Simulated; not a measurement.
**Run report: C$_{9}$H$_{8}$ (charge −1), single-point calculation**

C$_{9}$H$_{8}$, charge −1, multiplicity 2, computed with UKS B3LYP5/ANO-RCC-VTZP.

The geometry comes from this level: PBE0-D4/def2-TZVP. Figures and captions count atoms from 1; the log counts them from 0 in places.

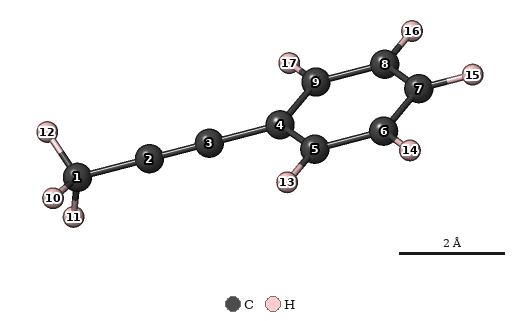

**Figure 1.** The structure (ball-and-stick view, seen at a tilt; atoms are numbered from 1 in the order of the input).

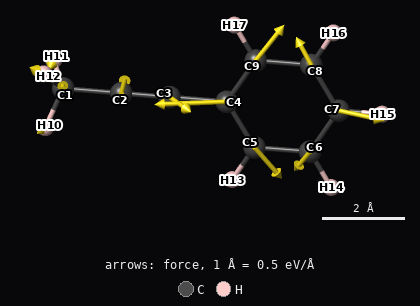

**Figure 2.** Forces on the atoms as yellow arrows (ball-and-stick view, seen at a tilt; atoms are numbered from 1 in the order of the input); the smallest are left out. The largest act on C4 (0.90 eV/Å); C7 (0.62 eV/Å); C5 (0.59 eV/Å); C9 (0.58 eV/Å), among others. The geometry is not a stationary point of this energy.

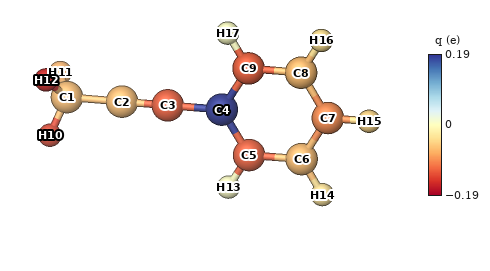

**Figure 3.** Mulliken charges, as the colour of each atom (ball-and-stick view, seen at a tilt; atoms are numbered from 1 in the order of the input). By element: C −0.12 to +0.18 and H −0.16 to 0.00 e.

The input and output of the run follow.

Input
```yaml
crystal:
  periodic: [false, false, false]
  atoms:
    - {symbol: C, position_ang: [3.356059, -1.504055, -1.169655]}
    - {symbol: C, position_ang: [2.096704, -0.937840, -0.731196]}
    - {symbol: C, position_ang: [1.049000, -0.468245, -0.366463]}
    - {symbol: C, position_ang: [-0.188309, 0.085093, 0.066135]}
    - {symbol: C, position_ang: [-0.686624, 1.254733, -0.515196]}
    - {symbol: C, position_ang: [-1.890081, 1.789892, -0.090957]}
    - {symbol: C, position_ang: [-2.615535, 1.170368, 0.916805]}
    - {symbol: C, position_ang: [-2.129033, 0.008799, 1.499673]}
    - {symbol: C, position_ang: [-0.926331, -0.531992, 1.080462]}
    - {symbol: H, position_ang: [3.930007, -0.779106, -1.752057]}
    - {symbol: H, position_ang: [3.192946, -2.384819, -1.796675]}
    - {symbol: H, position_ang: [3.966730, -1.809640, -0.316137]}
    - {symbol: H, position_ang: [-0.117767, 1.735707, -1.301685]}
    - {symbol: H, position_ang: [-2.264756, 2.697449, -0.550366]}
    - {symbol: H, position_ang: [-3.557851, 1.591775, 1.247119]}
    - {symbol: H, position_ang: [-2.691038, -0.479991, 2.287287]}
    - {symbol: H, position_ang: [-0.543222, -1.438627, 1.532906]}
basis:
  gaussian: {orbitals: ANO-RCC-VTZP}
total_charge: -1
magnetization: {spin_polarized: true, initial_magnetization: 1}
hamiltonian: {xc: {name: B3LYP5}}
output: {forces: true}
```

Launch command:
```bash
dft run in.yaml --threads 2 --pin off --events-out ev --progress --plain --max-ram 32768MiB --backend cuda --devices 0, --max-vram 18GiB
```

The program's output
```
Functional definition: B3LYP5
  name "B3LYP5"
  cite "Stephens, Devlin, Chabalowski & Frisch, J. Phys. Chem. 98, 11623 (1994) doi:10.1021/j100096a001"
  cite "Becke, Phys. Rev. A 38, 3098 (1988) doi:10.1103/PhysRevA.38.3098"
  cite "Lee, Yang & Parr, Phys. Rev. B 37, 785 (1988) doi:10.1103/PhysRevB.37.785"
  cite "Vosko, Wilk & Nusair, Can. J. Phys. 58, 1200 (1980) doi:10.1139/p80-159"
  parameter a0 = 0.2
  parameter ax = 0.72
  parameter ac = 0.81
  exchange = (1 - a0 - ax)*slater_x + ax*b88_x + a0*exact_x
  correlation = (1 - ac)*vwn5_c + ac*lyp_c
2331 factors; their error is unknown
mean field evaluation 1: about -9450.6350 eV, gradient 4.9e1 eV
mean field evaluation 2: about -9424.5980 eV, gradient 7.4e1 eV
mean field evaluation 4: about -9462.1151 eV, gradient 9.6e0 eV
mean field evaluation 8: about -9462.6424 eV, gradient 3.9e0 eV
mean field evaluation 16: about -9462.7804 eV, gradient 2.1e-1 eV
mean field evaluation 32: about -9462.7220 eV, gradient 4.4e-4 eV
mean field evaluation 64: about -9462.7224 eV, gradient 2.9e-6 eV
mean field evaluation 96: about -9462.5634 eV, gradient 1.7e0 eV
mean field evaluation 128: about -9462.4509 eV, gradient 5.2e0 eV
mean field -9462.72242538 eV, -347.7486350691 hartree, gradient 2.9e-6 eV, S^2 0.750855; 20 other end points of the search recorded, 0 dependent functions left out
the calculation of the forces begins
reference -9462.72270891 eV, -347.7486454888 hartree; 32, 31 occupied and 350, 351 virtual orbitals, 2331 factors
Total energy: -9462.72270891 eV, -347.7486454888 hartree
Relativity: scalar
Atom 0 at     3.356059    -1.504055    -1.169655 Å, force    -0.045341    -0.112972    -0.129236 eV/Å
Atom 1 at     2.096704    -0.937840    -0.731196 Å, force    -0.220077    -0.264611    -0.353927 eV/Å
Atom 2 at     1.049000    -0.468245    -0.366463 Å, force    -0.105058     0.322007     0.345285 eV/Å
Atom 3 at    -0.188309     0.085093     0.066135 Å, force     0.869273    -0.211745    -0.102443 eV/Å
Atom 4 at    -0.686624     1.254733    -0.515196 Å, force    -0.301365     0.405400    -0.295411 eV/Å
Atom 5 at    -1.890081     1.789892    -0.090957 Å, force     0.172243     0.114666    -0.340738 eV/Å
Atom 6 at    -2.615535     1.170368     0.916805 Å, force    -0.441767     0.323329     0.290908 eV/Å
Atom 7 at    -2.129033     0.008799     1.499673 Å, force     0.107972    -0.377073     0.095691 eV/Å
Atom 8 at    -0.926331    -0.531992     1.080462 Å, force    -0.394418    -0.283575     0.321126 eV/Å
Atom 9 at     3.930007    -0.779106    -1.752057 Å, force     0.109653     0.036059    -0.073905 eV/Å
Atom 10 at     3.192946    -2.384819    -1.796675 Å, force     0.121174     0.125194     0.085590 eV/Å
Atom 11 at     3.966730    -1.809640    -0.316137 Å, force     0.193161    -0.095941     0.143398 eV/Å
Atom 12 at    -0.117767     1.735707    -1.301685 Å, force    -0.023939    -0.014750     0.012713 eV/Å
Atom 13 at    -2.264756     2.697449    -0.550366 Å, force    -0.007755     0.009340    -0.011296 eV/Å
Atom 14 at    -3.557851     1.591775     1.247119 Å, force    -0.002612     0.017966     0.019547 eV/Å
Atom 15 at    -2.691038    -0.479991     2.287287 Å, force    -0.010317    -0.011019     0.006793 eV/Å
Atom 16 at    -0.543222    -1.438627     1.532906 Å, force    -0.020827     0.017727    -0.014095 eV/Å
Dipole moment:    -1.056071     0.413096     0.305909 e Å
```

Results in brief

- outcome: converged
- total energy: −9462.7227 eV
- ⟨S²⟩: 0.751
- SCF solution under orbital rotations: stable
- largest force (length of the vector): 0.901 eV/Å
- hardware: 2 CPU threads and a GPU, shared host
- wall time: 50 s (CPU time 62 s)
- peak memory: 1.5 GiB

Hardware used: one NVIDIA H100 GPU, with 2 threads of AMD EPYC 7R13. The machine and GPU were shared with other jobs. The program was a development build.
